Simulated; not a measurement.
# Angle-resolved view of trilayer PbSnS2, part 2 of 5

Aim: the bands that angle-resolved photoemission would see on trilayer PbSnS2, and the vacuum level.

DFT, PBEsol, plane-wave PAW, default files, scalar-relativistic (the session's first sound run).

So far. Step 2 (The crystal that the slab is cut from): Forces of up to 0.17 eV/Å remain, so this geometry is not at rest at this level. At -2.8 GPa the cell is away from the equilibrium volume of this level: left free, it would shrink.

**3. Relaxing the atoms**

System of this step: SnPbS2. The cell holds 12 atoms: 3 Sn, 6 S and 3 Pb. Cell: a = 4.100 Å, b = 4.425 Å, c = 29.691 Å, α = 90.0°, β = 90.0°, γ = 90.0°. It derives from SnPbS2. How the cell was made: sheets cut from a layered crystal; 3 sheets. Regions: L1, 2 atoms (1 S and 1 Sn); L2, 2 atoms (1 Pb and 1 S); L3, 2 atoms (1 S and 1 Sn); in, 2 atoms (1 S and 1 Pb); rest, 4 atoms (1 Sn, 2 S and 1 Pb). Vacuum lies along c.

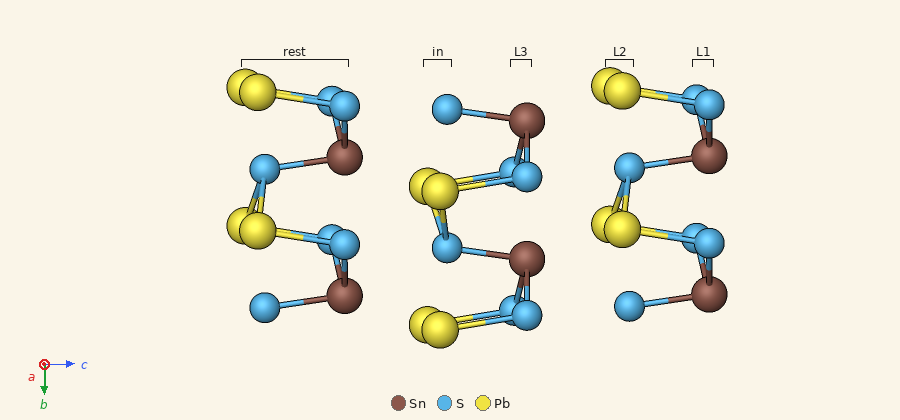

The cell of this step (tin brown, sulfur blue, lead yellow). 1×2×1 cells are drawn. Some periodic images of atoms are drawn too.

The cut or typed positions aren't at rest, and spectra shift with geometry, so the relaxation comes first. A dipole correction cancels the field between unlike faces. A dispersion term is on, which sets the spacing of the sheets.

input.yaml reads:

```yaml
crystal:
  lattice:
    - [4.099936, 0.0, 0.0]
    - [0.0, 4.425351, 0.0]
    - [0.0, 0.0, 29.6909532494]
  atoms:
    - { symbol: Sn, position: [0.5, 0.62986, 0.747397804] }
    - { symbol: S, position: [0.0, 0.241988, 0.740488519] }
    - { symbol: S, position: [0.5, 0.713665, 0.661130863] }
    - { symbol: Pb, position: [0.0, 0.139941, 0.646720327] }
    - { symbol: Sn, position: [0.5, 0.37014, 0.550338738] }
    - { symbol: S, position: [0.0, 0.758012, 0.543429453] }
    - { symbol: S, position: [0.5, 0.286335, 0.464071797] }
    - { symbol: Pb, position: [0.0, 0.860059, 0.449661262] }
    - { symbol: Sn, position: [0.5, 0.62986, 0.353279673] }
    - { symbol: S, position: [0.0, 0.241988, 0.346370388] }
    - { symbol: S, position: [0.5, 0.713665, 0.267012732] }
    - { symbol: Pb, position: [0.0, 0.139941, 0.252602196] }
kpoints:
  mp_grid: { grid: [6, 6, 1] }
scf:
  occupations: { method: fermi_dirac, width: 0.02 }
  n_extra_bands: 11
hamiltonian:
  xc: pbesol
  pseudopotentials: { kind: paw }
  dispersion: d3bj
output:
  forces: true
  write_potential: true
  volumetric_format: []
efield:
  axis: 3
  dipole_correction: true
relax:
  f_tol: 0.03
  max_steps: 45
  cell: { fix: [c, alpha, beta] }
```

Launch:

```bash
$ dft run input.yaml --threads 4 --pin off --max-ram 14336MiB --backend cpu --events-out ev --progress --plain --runs-dir out
```

Numbers of over 12 decimals in the logs are rounded to 6 here.

Log:

```text
[...]
Crystal: 12 atoms, lattice volume = 538.702 Å³
Basis set: ecut = 420 eV, 10517 PW (Γ), exchange–correlation on 60×60×400 points (8 copies of the dense FFT grid, shifted against one another)
Bands: 71, of which v1, the nominal top of the filled ones, is band 60 counted from 1 (59 counted from 0)
Symmetry: 2 space group operations
[...]
k-points: 16 of 36 (time reversal used)
[...]
SCF iter   1: F=—  HF=-58431.995802 eV  |F-HF|=—  |Δ(HF+E_count)|=         —  Δρ=4.03e-3  dr2=6.63e-1  ethr=1.77e-3  p=-0.140 e·Å  D=-4.71e-2 V/Å  ΔV_dip=1.40 eV  dr2_dipole=3.75e-1  V_vac-E_F(+/−)=4.52/3.12 eV  ⟨swp⟩=6.9  Hψ=4823  notcnv=0  defer=2
efield: sawtooth ramp at fractional position 0.9500 (placed from the atoms, in the widest stretch of the axis that holds none; the zero of the levels goes with the place), width 0.1000; the density the first Hamiltonian is built on has a dipole p = -0.140 e·Å; the dipole correction subtracts the counter field D = -4.71e-2 V/Å, which shifts the + side's vacuum level by +1.40 eV against the − side's; the planar-averaged density in the ramp window peaks in size at 2.7e-5 e/Å³
[...]
SCF iter   2: F=—  HF=-58434.089028 eV  |F-HF|=—  |Δ(HF+E_count)|=    2.09e0  Δρ=1.82e-2  dr2=1.18e2  ethr=5.53e-4  p=-0.465 e·Å  D=-1.56e-1 V/Å  ΔV_dip=4.64 eV  dr2_dipole=1.28e2  V_vac-E_F(+/−)=6.33/1.69 eV  ⟨swp⟩=3.8  Hψ=1774  notcnv=0  defer=71  recentre
[...]
SCF iter  15: F=-58431.876334 eV  HF=-58431.876334 eV  |F-HF|=5.39e-8  |Δ(HF+E_count)|=   1.89e-8  Δρ=1.36e-6  dr2=5.69e-8  ethr=8.33e-11  p=-0.241 e·Å  D=-8.11e-2 V/Å  ΔV_dip=2.41 eV  dr2_dipole=1.92e-8  V_vac-E_F(+/−)=4.95/2.54 eV  ⟨swp⟩=10.1  Hψ=8370  notcnv=0
SCF 1 converged in 15 iterations: F = -58431.876334 eV  dr2 = 5.69e-8
[...]
relax step   1: F+E_penalty+E_count = -58431.87633413 eV  Δ(F+E_penalty+E_count) = +0.000e0 eV  max|allowed force component| = 8.306e-1 eV/Å  Δτ_max = 0.0000 Å  P = -2.311 GPa  Ω = 538.702 Å³  fix = [c, alpha, beta]  reactions: c -2.267 GPa; alpha +0.053 GPa/rad  (15 SCF iters, dr2 threshold 1.00e-7 eV, accepted)
Crystal: 12 atoms, lattice volume = 504.069 Å³
Basis set: ecut = 420 eV, 9905 PW (Γ), exchange–correlation on 60×60×400 points (8 copies of the dense FFT grid, shifted against one another)
[...]
iter 1 solved again at ethr=2.81e-4 eV; its pass at ethr=3.10e-3 eV (dr2=3.37e-1 eV) is discarded
SCF iter   1: F=—  HF=-58432.412570 eV  |F-HF|=—  |Δ(HF+E_count)|=         —  Δρ=4.00e-3  dr2=3.35e-1  ethr=2.81e-4  p=-0.226 e·Å  D=-8.11e-2 V/Å  ΔV_dip=2.41 eV  dr2_dipole=3.07e-1  V_vac-E_F(+/−)=4.90/2.49 eV  ⟨swp⟩=3.7  Hψ=6558  notcnv=0
efield: sawtooth ramp at fractional position 0.9500 (handed on by an earlier solve), width 0.1000; the density the first Hamiltonian is built on has a dipole p = -0.226 e·Å; the dipole correction subtracts the counter field D = -8.11e-2 V/Å, which shifts the + side's vacuum level by +2.41 eV against the − side's; the planar-averaged density in the ramp window peaks in size at 2.3e-6 e/Å³
[...]
SCF iter   2: F=—  HF=-58432.395776 eV  |F-HF|=—  |Δ(HF+E_count)|=   1.68e-2  Δρ=2.80e-3  dr2=1.13e-1  ethr=2.79e-4  p=-0.156 e·Å  D=-5.60e-2 V/Å  ΔV_dip=1.66 eV  dr2_dipole=1.31e-3  V_vac-E_F(+/−)=4.45/2.79 eV  ⟨swp⟩=5.9  Hψ=2468  notcnv=0  defer=5
[...]
SCF iter  10: F=-58432.360400 eV  HF=-58432.360400 eV  |F-HF|=2.35e-8  |Δ(HF+E_count)|=   8.84e-8  Δρ=2.51e-6  dr2=4.11e-8  ethr=1.00e-9  p=-0.134 e·Å  D=-4.79e-2 V/Å  ΔV_dip=1.42 eV  dr2_dipole=4.99e-10  V_vac-E_F(+/−)=4.44/3.02 eV  ⟨swp⟩=11.4  Hψ=9023  notcnv=0
SCF 2 converged in 10 iterations: F = -58432.360400 eV  dr2 = 4.11e-8
[...]
relax step   2: F+E_penalty+E_count = -58432.36039973 eV  Δ(F+E_penalty+E_count) = -4.841e-1 eV  max|allowed force component| = 4.190e-1 eV/Å  Δτ_max = 0.1945 Å  P = -0.176 GPa  Ω = 504.069 Å³  energy of the carried Pulay correction = +2.725e-3 eV  fix = [c, alpha, beta]  reactions: c -0.574 GPa; alpha +0.024 GPa/rad  (10 SCF iters, dr2 threshold 1.20e-6 eV, accepted)
Crystal: 12 atoms, lattice volume = 496.541 Å³
Basis set: ecut = 420 eV, 9665 PW (Γ), exchange–correlation on 60×60×400 points (8 copies of the dense FFT grid, shifted against one another)
[...]
SCF iter   9: F=-58432.506733 eV  HF=-58432.506733 eV  |F-HF|=4.06e-7  |Δ(HF+E_count)|=   2.34e-7  Δρ=5.59e-6  dr2=5.12e-7  ethr=1.00e-9  p=-0.157 e·Å  D=-5.72e-2 V/Å  ΔV_dip=1.70 eV  dr2_dipole=2.86e-8  V_vac-E_F(+/−)=4.49/2.79 eV  ⟨swp⟩=12.1  Hψ=9762  notcnv=0
SCF 3 converged in 9 iterations: F = -58432.506733 eV  dr2 = 5.12e-7
  Residual-converged pass: ⟨swp⟩=1.0  Hψ=1200  notcnv=0  max |occ|·‖R‖ = 7.0e-9 eV (tolerance 1.0e-8 eV)  dr2=5.12e-7  dr2_onsite=2.01e-8  max |Δocc| = 5.1e-13
relax step   3: F+E_penalty+E_count = -58432.50673282 eV  Δ(F+E_penalty+E_count) = -1.463e-1 eV  max|allowed force component| = 1.361e-1 eV/Å  Δτ_max = 0.1922 Å  P = -0.077 GPa  Ω = 496.541 Å³  energy of the carried Pulay correction = +3.342e-3 eV  fix = [c, alpha, beta]  reactions: c -0.509 GPa; alpha +0.027 GPa/rad  (9 SCF iters, dr2 threshold 1.20e-6 eV, accepted)
[...]
relax step   4: F+E_penalty+E_count = -58432.53858497 eV  Δ(F+E_penalty+E_count) = -3.185e-2 eV  max|allowed force component| = 8.883e-2 eV/Å  Δτ_max = 0.1396 Å  P = +0.296 GPa  Ω = 487.219 Å³  energy of the carried Pulay correction = +4.118e-3 eV  fix = [c, alpha, beta]  reactions: c -0.184 GPa; alpha +0.026 GPa/rad  (9 SCF iters, dr2 threshold 1.16e-6 eV, accepted)
[...]
relax step   5: F+E_penalty+E_count = -58432.55538467 eV  Δ(F+E_penalty+E_count) = -1.680e-2 eV  max|allowed force component| = 7.242e-2 eV/Å  Δτ_max = 0.1438 Å  P = -0.079 GPa  Ω = 497.023 Å³  energy of the carried Pulay correction = +3.302e-3 eV  fix = [c, alpha, beta]  reactions: c -0.026 GPa; alpha -0.018 GPa/rad  (9 SCF iters, dr2 threshold 9.95e-7 eV, accepted)
[...]
relax step   6: F+E_penalty+E_count = -58432.56016190 eV  Δ(F+E_penalty+E_count) = -4.777e-3 eV  max|allowed force component| = 2.347e-2 eV/Å  Δτ_max = 0.0534 Å  P = -0.032 GPa  Ω = 495.728 Å³  energy of the carried Pulay correction = +3.409e-3 eV  fix = [c, alpha, beta]  reactions: c -0.010 GPa; alpha +0.011 GPa/rad  (8 SCF iters, dr2 threshold 3.28e-7 eV, accepted)
[...]
relax step   7: F+E_penalty+E_count = -58432.56077671 eV  Δ(F+E_penalty+E_count) = -6.148e-4 eV  max|allowed force component| = 5.757e-3 eV/Å  Δτ_max = 0.0170 Å  P = -0.006 GPa  Ω = 495.457 Å³  energy of the carried Pulay correction = +3.431e-3 eV  fix = [c, alpha, beta]  reactions: c -0.012 GPa; alpha +0.001 GPa/rad  (8 SCF iters, dr2 threshold 8.54e-9 eV, accepted)
[...]
SCF iter   8: F=-58432.558131 eV  HF=-58432.558131 eV  |F-HF|=7.28e-12  |Δ(HF+E_count)|=  4.37e-11  Δρ=8.23e-8  dr2=4.06e-11  ethr=1.00e-12  p=-0.144 e·Å  D=-5.25e-2 V/Å  ΔV_dip=1.56 eV  dr2_dipole=4.60e-13  V_vac-E_F(+/−)=4.44/2.88 eV  ⟨swp⟩=8.2  Hψ=6368  notcnv=0
SCF 8 converged in 8 iterations: F = -58432.558131 eV  dr2 = 4.06e-11
relax step   8: F+E_penalty+E_count = -58432.55813074 eV  Δ(F+E_penalty+E_count) = +2.646e-3 eV  max|allowed force component| = 5.726e-3 eV/Å  Δτ_max = 0.0000 Å  P = -0.008 GPa  Ω = 495.457 Å³  fix = [c, alpha, beta]  reactions: c -0.012 GPa; alpha +0.001 GPa/rad  stress off target by 1.00e-2 GPa on what of the cell is left free  SCF on the basis re-selected at this cell (its energy is not comparable with the rows above)  (8 SCF iters)
basis re-selected at this cell: Δ(F+E_penalty+E_count) = +2.646e-3 eV, ΔP = -0.002 GPa vs the last step (what re-selecting the basis moved, of the pressure what is left beyond the Pulay correction that the steps carried, after the strain that the cell walked since its last selection, with what the two solves' SCF thresholds leave and, on support functions, any second-order correction that the steps lacked; it is no m [...]
SCF converged after 8 iterations
Free energy (F): -58432.558131 eV
[...]
Internal energy: -58432.558131 eV  (E = F + TS)
E sigma→0 (E₀):  -58432.558131 eV
Entropy (-TS):   -0.000000 eV (-0.000 meV/atom)
Fermi energy:    3.851429 eV
Dipole field:    D = -0.052510 V/Å  (p = -0.143775 e·Å, saw-weighted, corrected)
Work function:   Φ+ = 4.4418 eV   Φ− = 2.8827 eV
Levels:          The Fermi level and band energies are counted from a zero that moves with the ramp; work functions are not
[...]
--- Forces (eV/Å), atoms counted from 1 ---
  atom   1  Sn     0.00000000     0.00105696     0.00066005
  atom   2  S     -0.00000000    -0.00204078    -0.00111513
  atom   3  S     -0.00000000     0.00572555     0.00051521
  atom   4  Pb     0.00000000    -0.00324112    -0.00256304
  atom   5  Sn    -0.00000000     0.00146578     0.00385516
  atom   6  S      0.00000000    -0.00206127    -0.00159191
  atom   7  S      0.00000000    -0.00117575    -0.00290727
  atom   8  Pb    -0.00000000    -0.00140261     0.00268667
  atom   9  Sn     0.00000000    -0.00040301     0.00546859
  atom  10  S     -0.00000000     0.00059571    -0.00299707
  atom  11  S     -0.00000000    -0.00028738    -0.00130462
  atom  12  Pb     0.00000000     0.00176793    -0.00070677
  max |Σ_I F_I| component: 1.23e-7 eV/Å
--- Stress (GPa, compression-positive) ---
       -0.001908      -0.000000      -0.000000
       -0.000000      -0.010025      -0.001027
       -0.000000      -0.001027      -0.011628
  P = ⅓ Tr σ = -0.0079 GPa (-0.079 kbar)
--- Band table (eV; the first three rows and the last of 16) ---
  k-point 0: bands = [... 56 lower, 1.5980, 2.2447, 2.4933, 3.0227, 4.1306, 5.4072, 6.1161, 6.5595, ... 7 higher]
  k-point 1: bands = [... 56 lower, 2.1260, 2.2131, 2.5266, 2.9971, 4.2140, 5.4500, 5.6969, 6.3983, ... 7 higher]
  k-point 2: bands = [... 56 lower, 2.5090, 2.6167, 2.9791, 3.4808, 4.3553, 4.7510, 5.0029, 5.1560, ... 7 higher]
  k-point 15: bands = [... 56 lower, 1.3071, 1.4809, 1.8625, 1.8821, 6.0902, 6.1131, 6.1993, 6.3531, ... 7 higher]
--- Relaxed structure (7 steps of the walk, 7 accepted, 1 SCFs on fresh bases) ---
  F+E_penalty+E_count = -58432.55813074 eV   max|allowed force component| = 5.726e-3 eV/Å   (the final SCF, on the basis selected at the relaxed cell)
  cell:  # Å, volume = 495.4567 Å³
    - [4.057400, -3.215218235944654e-17, 0]
    - [-3.470412522453012e-17, 4.112764, 0]
    - [0, 0, 29.6909532494]
  atoms:
    - { symbol: Sn, position: [0.500000, 0.660596, 0.735999] }
    - { symbol: S, position: [-1.1945086237683004e-17, 0.210608, 0.730309] }
    - { symbol: S, position: [0.500000, 0.701470, 0.648994] }
    - { symbol: Pb, position: [-1.3914840461813362e-18, 0.171578, 0.640274] }
    - { symbol: Sn, position: [0.500000, 0.346624, 0.549932] }
    - { symbol: S, position: [9.86344809972353e-19, 0.769986, 0.542872] }
    - { symbol: S, position: [0.500000, 0.283875, 0.462235] }
    - { symbol: Pb, position: [-2.3702078223287077e-18, 0.819985, 0.452686] }
    - { symbol: Sn, position: [0.500000, 0.647770, 0.362754] }
    - { symbol: S, position: [4.248754595550668e-18, 0.217964, 0.355236] }
    - { symbol: S, position: [0.500000, 0.706231, 0.275405] }
    - { symbol: Pb, position: [1.6469599195268958e-17, 0.188769, 0.265809] }
```

It took 2.6 min on 4 threads of Arm Neoverse V1, shared host; peak memory 1.4 GiB; 10 min of CPU time.

Relaxation path:

| step | energy less that of the first step (eV) | largest force component (eV/Å) | pressure (GPa) | volume (Å³) |
| --- | --- | --- | --- | --- |
| 1 | 0.0000 | 0.8306 | -2.31 | 538.70 |
| 2 | -0.4841 | 0.4190 | -0.18 | 504.07 |
| 3 | -0.6304 | 0.1361 | -0.08 | 496.54 |
| 4 | -0.6623 | 0.0888 | 0.30 | 487.22 |
| 5 | -0.6791 | 0.0724 | -0.08 | 497.02 |
| 6 | -0.6838 | 0.0235 | -0.03 | 495.73 |
| 7 | -0.6844 | 0.0058 | -0.01 | 495.46 |
| 8* | -0.6818 | 0.0057 | -0.01 | 495.46 |

Relaxation steps marked * repeat the geometry before them on a plane-wave basis chosen anew for their cell, so energy and pressure can jump there.

Forces are held to the 2 operations that the run works with; a distortion that breaks them can't arise in this run.

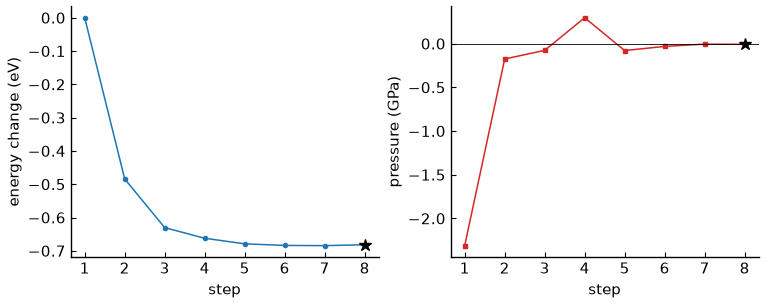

Energy and pressure along the relaxation. Stars mark steps on a basis chosen anew.

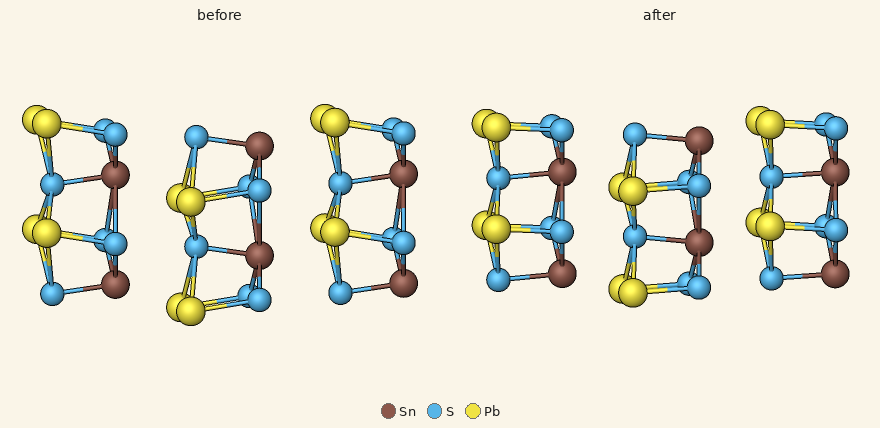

Before and after, at one scale.

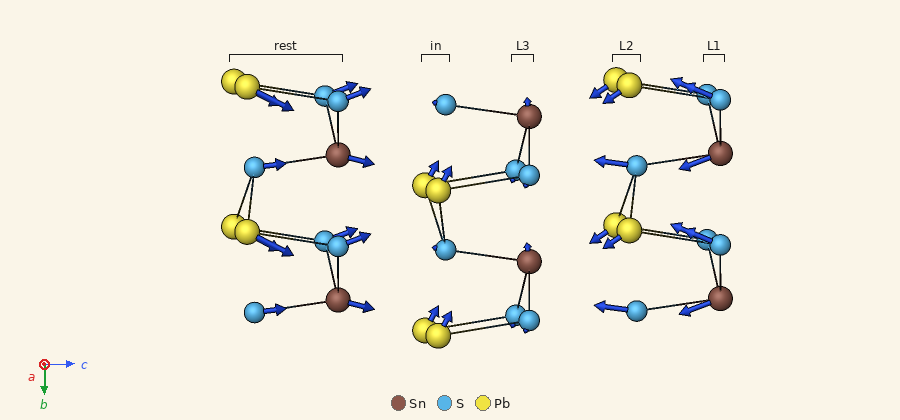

Displacements in the relaxation, exaggerated, measured against the changing cell; the longest in the cell stands for 0.44 Å. 1×2×1 cells are drawn. Some periodic images of atoms are drawn too.

| cell as run | before | after | change |
| --- | --- | --- | --- |
| a (Å) | 4.100 | 4.057 | -1.0 % |
| b (Å) | 4.425 | 4.113 | -7.1 % |

The atoms that moved most (Å, along periodic axes as changes of fractional coordinates times the final cell, across vacuum about the mean position):

```
atom     dx      dy      dz  length
Pb12  0.000   0.201   0.392   0.441
  S3  0.000  -0.050  -0.360   0.364
 Sn1  0.000   0.126  -0.338   0.361
  S2  0.000  -0.129  -0.302   0.329
 Sn9  0.000   0.074   0.281   0.291
 S10  0.000  -0.099   0.263   0.281
 S11  0.000  -0.031   0.249   0.251
 Pb4  0.000   0.130  -0.191   0.231
```

The relaxed structure:

```cif
data_structure
_symmetry_space_group_name_H-M 'P 1'
_symmetry_Int_Tables_number 1
_cell_length_a 4.0574
_cell_length_b 4.1128
_cell_length_c 29.6910
_cell_angle_alpha 90.000
_cell_angle_beta 90.000
_cell_angle_gamma 90.000
_cell_volume 495.46
loop_
_atom_site_label
_atom_site_type_symbol
_atom_site_fract_x
_atom_site_fract_y
_atom_site_fract_z
_atom_site_occupancy
Sn1 Sn 0.50000 0.66060 0.73600 1
S2 S 0.00000 0.21061 0.73031 1
S3 S 0.50000 0.70147 0.64899 1
Pb4 Pb 0.00000 0.17158 0.64027 1
Sn5 Sn 0.50000 0.34662 0.54993 1
S6 S 0.00000 0.76999 0.54287 1
S7 S 0.50000 0.28387 0.46223 1
Pb8 Pb 0.00000 0.81998 0.45269 1
Sn9 Sn 0.50000 0.64777 0.36275 1
S10 S 0.00000 0.21796 0.35524 1
S11 S 0.50000 0.70623 0.27541 1
Pb12 Pb 0.00000 0.18877 0.26581 1
```

This step gave:

- free energy: -58432.5581 eV
- Fermi energy: 3.851 eV
- symmetry operations: 2
- pressure: -0.007854 GPa
- gap on the k-mesh: 0.4887 eV
- ionisation potential, upper face: 4.679 eV
- upper vacuum level less the lowest empty level (Kohn–Sham affinity): 4.190 eV
- ionisation potential, lower face: 3.12 eV

The relaxation ends with a largest force component of 0.0057 eV/Å.

(Continued in part 3 of 5.)

[Logs are printed without paths, hosts, clocks, repeated set-up lines and the standing remarks that a program may print on its own settings, such as how far it seeks lower states.]

[Hosts, paths, dates, database ids (printed as entryN), source tags and the programs' standing remarks are cut or masked in the printed files.]

[Maps of the electrostatic potential energy from the program leave out the sawtooth potential of an applied field or a dipole correction, so their vacuum need not be flat; work functions include it.]
